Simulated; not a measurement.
# Bands by layer and vacuum level of bilayer H-MoTe2

How far below the vacuum do the levels of bilayer H-MoTe2 lie, and where along the normal do they sit?

From the literature, measured:
- Band energy, valence band top at K minus valence band top at Gamma, bilayer: 0 eV (ARPES (45 eV synchrotron); exfoliated bilayer, measured at 30-40 K; K and Gamma tops degenerate only within experimental resolution; printed as 0 without uncertainty). “Direct Measurement of the Electronic Structure and band gap nature of atomic-layer-thick 2H-MoTe2”, 2020, arxiv:2001.05894.
- Spin–orbit splitting, valence band splitting at K, bilayer (SOC plus interlayer coupling): 225 meV (ARPES (45 eV synchrotron), Gaussian fit of EDC; exfoliated bilayer, measured at 30-40 K; splitting combines spin-orbit and interlayer coupling; measured at a different photon energy from the monolayer). “Direct Measurement of the Electronic Structure and band gap nature of atomic-layer-thick 2H-MoTe2”, 2020, arxiv:2001.05894.
- Band energy, P1 minus P2 PL peak separation (P1 tentatively interlayer exciton from upper conduction band CB2 at K; compared with splitting of two lowest conduction bands at K): 33.9 meV (photoluminescence, multi-Voigt fit; exfoliated bilayer on PDMS, no applied strain; 300 K; Tentative interlayer exciton assignment; separation of overlapping fitted exciton peaks, not a direct conduction-band splitting; P1 seen only at room temperature). “Strain Induced Indirect-to-Direct Bandgap Transition, Photoluminescence Enhancement, and Linewidth Reduction in Bilayer MoTe2”, 2022, arxiv:2209.11835.

Calculated with an electronic-structure code; DFT, PBEsol, plane-wave PAW, default files, scalar-relativistic, in the first sound run; inputs show where later runs differ.

### 1. The structure

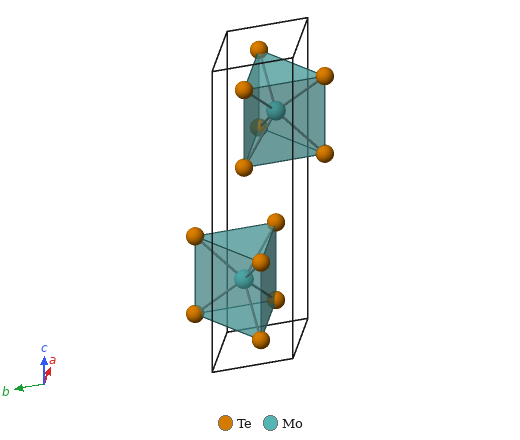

Start, viewed from a free direction; tellurium orange, molybdenum teal. Some periodic images of atoms are drawn too.

Structure file:

```cif
data_structure
_symmetry_space_group_name_H-M 'P6_3/mmc'
_symmetry_Int_Tables_number 194
_cell_length_a 3.5182
_cell_length_b 3.5182
_cell_length_c 13.9736
_cell_angle_alpha 90.000
_cell_angle_beta 90.000
_cell_angle_gamma 120.000
_cell_volume 149.79
loop_
_atom_site_label
_atom_site_type_symbol
_atom_site_symmetry_multiplicity
_atom_site_Wyckoff_symbol
_atom_site_fract_x
_atom_site_fract_y
_atom_site_fract_z
_atom_site_occupancy
Te1 Te 4 f 0.66667 0.33333 0.37900 1
Mo1 Mo 2 c 0.66667 0.33333 0.75000 1
```

### 2. The crystal that the slab is cut from

The crystal itself, as given and without relaxation, is the reference for what the surface changes.

input.yaml reads:

```yaml
crystal:
  lattice:
    - [3.5182, 0.0, 0.0]
    - [-1.7591, 3.0468505756, 0.0]
    - [0.0, 0.0, 13.9736]
  atoms:
    - { symbol: Te, position: [0.6666666667, 0.3333333333, 0.379] }
    - { symbol: Te, position: [0.3333333333, 0.6666666667, 0.879] }
    - { symbol: Te, position: [0.6666666667, 0.3333333333, 0.121] }
    - { symbol: Te, position: [0.3333333333, 0.6666666667, 0.621] }
    - { symbol: Mo, position: [0.6666666667, 0.3333333333, 0.75] }
    - { symbol: Mo, position: [0.3333333333, 0.6666666667, 0.25] }
kpoints:
  mp_grid: { grid: [12, 12, 2] }
scf:
  occupations: { method: fermi_dirac, width: 0.02 }
  n_extra_bands: 12
hamiltonian:
  xc: pbesol
  pseudopotentials: { kind: paw }
output:
  forces: true
  stress: true
  efg: { contact_densities: true }
  dos:
    projected: true
    de: 0.05
    e_range: [-30, 12]
    nscf_kmesh: { grid: [12, 12, 4] }
```

Run with:

```sh
dft run input.yaml --threads 4 --pin off --max-ram 10240MiB --backend cpu --events-out ev --progress --plain --runs-dir out
```

Numbers of over 12 decimals in the logs are rounded to 6 here.

Output:

```text
scf.n_extra_bands = 12 over 46 filled bands (N_el = 92.0): the run solves 58 bands
Mo, Te: output.efg is read without spin–orbit coupling, which moves field gradients at and beside such atoms by some per cent and up to a factor of two; PAW files take it under magnetization.noncollinear and magnetization.spin_orbit
Engine: dft, x86_64-unknown-linux-gnu
Pseudopotentials: kind: paw
Pseudopotential: Te, paw, valence charge 16, recommended cutoff 420 eV (normal), Te.paw
Pseudopotential: Mo, paw, valence charge 14, recommended cutoff 420 eV (normal), Mo.paw
Functional definition: PBEsol
  exchange = pbesol_x
  correlation = pbesol_c
Crystal: 6 atoms, lattice volume = 149.789 Å³
Basis set: ecut = 420 eV, 2909 PW (Γ), exchange–correlation on 48×48×192 points (8 copies of the dense FFT grid, shifted against one another)
Bands: 58, of which v1, the nominal top of the filled ones, is band 46 counted from 1 (45 counted from 0)
Symmetry: 24 space group operations
Space group: P63/mmc (ITA 194), of the structure as read, at distance tolerance 5.3e-5 Å
k-points: 38 of 288
Non-local potential: Te, projectors of the file, l = 0: 2, l = 1: 2, l = 2: 2, l = 3: 2
Non-local potential: Mo, projectors of the file, l = 0: 3, l = 1: 2, l = 2: 2, l = 3: 1
PAW form: soft (Blöchl's): semilocal exchange-correlation on the pseudo side does not see the compensation charge
PAW frozen core: Te, regenerated for the run's functional, and the local potential with it (the file was generated under x = pbe(κ = 0.804, μ = 0.219515), c = pbe(β = 0.066725))
PAW frozen core: Mo, regenerated for the run's functional, and the local potential with it (the file was generated under x = pbe(κ = 0.804, μ = 0.219515), c = pbe(β = 0.066725))
PAW one-centre angular grid: Te, 590 points (default); XC on 64 Gauss nodes
PAW one-centre angular grid: Mo, 590 points (default); XC on 64 Gauss nodes
Initial density: superposition of atomic densities (neutral atoms: chi_scale 0, normalization atom), corrected by the library's trained network
Initial wavefunctions: pseudopotential atomic-orbital guess
Functional: x = pbesol(κ = 0.804, μ = 0.123457), c = pbesol(β = 0.046)
SCF iter   1: F=—  HF=-37402.707158 eV  |F-HF|=—  |Δ(HF+E_count)|=         —  Δρ=5.54e-3  dr2=4.11e-2  ethr=1.77e-3  ⟨swp⟩=7.4  Hψ=8680  notcnv=0  defer=2
preconditioner: auto → Resta (q_TF=auto, 2.515 Å⁻¹)  ε∞=6.0  [insulator: Δε(μ)=0.739 eV  Ē_g=8.130 eV  σ=0.020 eV  W_gap=1.00  n_scr=52 (ndim 8)  ℏωp=18.2 eV  f_vac=0.021  D(μ)=0.00/eV (n_scr^D=0)  ε∞_Penn≈6.0]
SCF iter   2: F=—  HF=-37402.707955 eV  |F-HF|=—  |Δ(HF+E_count)|=   7.97e-4  Δρ=2.99e-3  dr2=1.41e-2  ethr=4.47e-5  ⟨swp⟩=2.9  Hψ=3622  notcnv=0  defer=180
SCF iter   3: F=—  HF=-37402.708000 eV  |F-HF|=—  |Δ(HF+E_count)|=   4.50e-5  Δρ=1.80e-3  dr2=2.23e-3  ethr=1.54e-5  ⟨swp⟩=2.0  Hψ=2550  notcnv=0  defer=180
SCF iter   4: F=—  HF=-37402.708942 eV  |F-HF|=—  |Δ(HF+E_count)|=   9.42e-4  Δρ=6.21e-4  dr2=2.95e-4  ethr=2.42e-6  ⟨swp⟩=2.0  Hψ=2311  notcnv=0  defer=180
SCF iter   5: F=—  HF=-37402.709123 eV  |F-HF|=—  |Δ(HF+E_count)|=   1.81e-4  Δρ=1.08e-4  dr2=2.65e-5  ethr=3.21e-7  ⟨swp⟩=2.0  Hψ=2630  notcnv=0  defer=180
SCF iter   6: F=—  HF=-37402.709159 eV  |F-HF|=—  |Δ(HF+E_count)|=   3.56e-5  Δρ=1.91e-5  dr2=8.27e-7  ethr=2.88e-8  ⟨swp⟩=2.0  Hψ=2661  notcnv=0  defer=180
SCF iter   7: F=-37402.709159 eV  HF=-37402.709159 eV  |F-HF|=1.09e-10  |Δ(HF+E_count)|=   5.52e-7  Δρ=5.50e-6  dr2=6.14e-8  ethr=1.09e-10  ⟨swp⟩=11.2  Hψ=9706  notcnv=0
SCF 1 converged in 7 iterations: F = -37402.709159 eV  dr2 = 6.14e-8
  greatest PAW one-centre occupation: 0.999 electrons in one spin orbital (limit 2), on the Mo atom at site 5 (counted from 0), in its partial waves of l = 0
NSCF: frozen V_eff on 57 k-points
SCF converged after 7 iterations
Free energy (F): -37402.709159 eV
Harris-Foulkes:  -37402.709159 eV  (|F-HF|=1.09e-10)
Internal energy: -37402.709159 eV  (E = F + TS)
E sigma→0 (E₀):  -37402.709159 eV
Fermi energy:    12.677176 eV
--- Per-component energies (eV) ---
  E_band       = -1153.625656
  E_kinetic    = 1610.298356
  E_local      = -7406.083385  (includes V_loc(G=0)·N_el)
  E_nonlocal   = -939.294878
  E_hartree    = 4135.933699
  E_xc         = -860.270074
  E_vxc        = -876.312954  (∫ρ·V_xc dr)
  E_paw        = -24628.588512  (= ΣΔE_a)
  E_vpaw       = -1814.095872  (= ΣTr[D̂ρ^β])
  E_aug_tail   = -0.000611  (compensation charges beyond the density's cutoff)
  E_ewald      = -9316.621616
  E_core_change = 1.917859  (= ΣΔE_core)
  E_smearing   = -0.000000  (= −TS)
  E_closure    = -0.000000  (closes the sum)
  Σ components = -37402.709159   (vs F -37402.709159, Δ=0.00e0)
--- Forces (eV/Å), atoms counted from 1 ---
  atom   1  Te     0.00000000    -0.00000000    -0.09024057
  atom   2  Te    -0.00000000     0.00000000    -0.09024057
  atom   3  Te    -0.00000000    -0.00000000     0.09024057
  atom   4  Te     0.00000000     0.00000000     0.09024057
  atom   5  Mo    -0.00000000    -0.00000000     0.00000000
  atom   6  Mo     0.00000000     0.00000000     0.00000000
  max |Σ_I F_I| component: 4.63e-18 eV/Å
--- Stress (GPa, compression-positive) ---
       -1.312074       0.000000       0.000000
        0.000000      -1.312074       0.000000
        0.000000       0.000000      -0.688068
  P = ⅓ Tr σ = -1.1041 GPa (-11.041 kbar)
--- PAW observables at the nuclei: V_zz in 10²¹ V/m², potentials from the cell's mean, atoms counted from 1 ---
  atom   1  Te V_zz =   -18.340070   η = 0.0000   by run symmetry: allowed
            electrostatic potential = -8651.624163 V   contact ρ = 1466660.053323 e/Å³
  atom   2  Te V_zz =   -18.340070   η = 0.0000   by run symmetry: allowed
            electrostatic potential = -8651.624163 V   contact ρ = 1466660.053323 e/Å³
  atom   3  Te V_zz =   -18.340070   η = 0.0000   by run symmetry: allowed
            electrostatic potential = -8651.624163 V   contact ρ = 1466660.053323 e/Å³
  atom   4  Te V_zz =   -18.340070   η = 0.0000   by run symmetry: allowed
            electrostatic potential = -8651.624163 V   contact ρ = 1466660.053323 e/Å³
  atom   5  Mo V_zz =    -6.729787   η = 0.0000   by run symmetry: allowed
            electrostatic potential = -6354.151712 V   contact ρ = 594293.245971 e/Å³
  atom   6  Mo V_zz =    -6.729787   η = 0.0000   by run symmetry: allowed
            electrostatic potential = -6354.151712 V   contact ρ = 594293.245971 e/Å³
--- Band table (eV; the first three rows and the last of 38) ---
  k-point 0: bands = [... 42 lower, 11.3157, 11.3157, 12.0139, 12.3317, 15.2348, 15.2348, 15.3670, 15.3670, ... 8 higher]
  k-point 1: bands = [... 42 lower, 11.2981, 11.2981, 12.2516, 12.2516, 15.2723, 15.2723, 15.2723, 15.2723, ... 8 higher]
  k-point 2: bands = [... 42 lower, 11.2921, 11.2926, 12.2061, 12.2307, 14.8684, 14.9751, 15.0150, 15.1395, ... 8 higher]
  k-point 37: bands = [... 42 lower, 10.3427, 10.3427, 12.1076, 12.1076, 13.3011, 13.3011, 13.9386, 13.9386, ... 8 higher]
```

Elapsed: 12 s, on 4 threads of Intel Xeon at 2.70GHz, shared host; peak memory 0.74 GiB; 42 s of CPU time.

Numbers from this step:

```
free energy                                    : -37402.7092 eV
Fermi energy                                   : 12.68 eV
symmetry operations                            : 24
pressure                                       : -1.104 GPa
gap on the k-mesh                              : 0.7370 eV
zero of energy                                 : valence-band maximum
share of occupied states in no projected shell : 0.011 of the occupied states in the window
```

The DOS has structure finer than the step of the table below, so its rows give means over 1 eV, whole bins alone (the curve runs from -14.5 to 5.28 eV). Peaks (eV: height): total -4.8: 7.99, -1.4: 10.0, -1.1: 7.91, 1.6: 10.9; Te 5p -4.8: 5.80, -3.3: 4.03, -1.4: 4.95, 3.2: 4.46; Mo 4d -1.4: 4.60, -1.0: 3.77, -0.5: 4.22, 1.6: 7.56; Te 5s -10.6: 6.03; Mo 5s -12.7: 0.349, -5.0: 0.312, 1.6: 0.328, 4.5: 0.639.

* holds the states left over by the projection beside any projected weight of its own. DOS against E, zero at the valence-band maximum; means over each step; values in states/eV/cell:

```tsv
E (eV)	total	Te 5p	Mo 4d	Te 5s	Mo 5s	Mo 5p*	Te 4d
-14	0	0	0	0	0	0	0
-13	0.426	0.0128	0.00307	0.265	0.143	6.7e-4	1.4e-5
-12	1.92	0.119	0.0496	1.46	0.284	0.0127	1.6e-4
-11	5.03	0.218	0.446	4.18	0.154	0.0349	5.7e-4
-10	0.621	0.00643	0.0950	0.518	3.5e-4	0.00112	3.8e-5
-9	0	0	0	0	0	0	0
-8	0	0	0	0	0	0	0
-7	0	0	0	0	0	0	0
-6	0.378	0.277	0.0538	0.00973	0.0335	0.00322	1.0e-4
-5	4.63	3.27	0.999	0.106	0.199	0.0496	0.00195
-4	3.65	2.39	0.930	0.173	0.107	0.0507	0.00173
-3	5.42	3.17	1.84	0.218	0.105	0.0890	0.00311
-2	6.11	3.18	2.62	0.159	0.0384	0.111	0.00326
-1	6.16	2.77	3.12	0.0869	0.0445	0.144	0.00282
0	1.66	0.684	0.894	0.0286	0.0185	0.0342	4.0e-4
1	3.45	0.818	2.40	0.0631	0.0524	0.109	0.00123
2	6.65	2.45	3.67	0.155	0.0947	0.282	0.00273
3	4.29	2.29	1.59	0.132	0.0312	0.239	0.00163
4	2.19	0.859	0.654	0.0757	0.295	0.305	7.8e-4
```

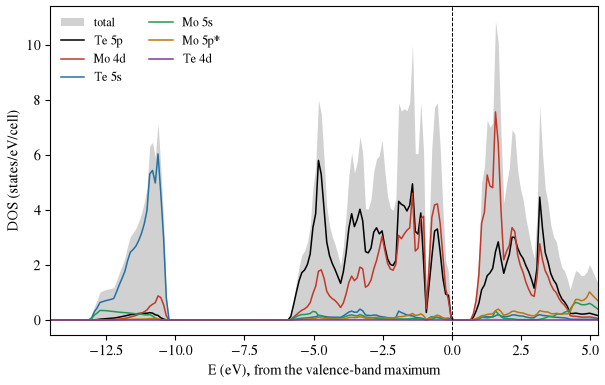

DOS against E.

Recipe: projected DOS times atomic cross section and asymmetry factor (linear light, 30° from the polarisation), occupied states only, Fermi edge at 300 K, a Lorentzian width of 0.1 eV growing by 0.05 eV per eV of binding energy, and a resolution of 0.45 eV. Curves are cut 10 eV under the photon energy, above any shell that the free atom's threshold puts out of reach, or at the lower edge of the window: 11.2 eV at 21.2 eV, 14.5 eV at 60 eV, 14.5 eV at 250 eV, 14.5 eV at 1486.7 eV and 14.5 eV at 5414.7 eV. Matrix elements of the solid and inelastic losses aren't modelled, nor non-dipole terms, which matter above 3 keV.

How the area divides among the shells (%):

```tsv
shell	21.2 eV	60 eV	250 eV	1486.7 eV	5414.7 eV
Te 5s	0.2	13.0	19.4	26.3	45.0
Te 5p	42.1	13.0	19.0	40.5	46.1
Mo 5s	0.0	0.8	0.9	1.1	1.7
Mo 4d	57.6	72.6	60.5	31.8	7.0
```

(Part 1 of 4 ends here.)

[Logs are printed without paths, hosts, clocks, repeated set-up lines and the standing remarks that a program may print on its own settings, such as how far it seeks lower states.]

[Hosts, paths, dates, database ids (printed as entryN), source tags and the programs' standing remarks are cut or masked in the printed files.]

[Maps of the electrostatic potential energy from the program leave out the sawtooth potential of an applied field or a dipole correction, so their vacuum need not be flat; work functions include it.]
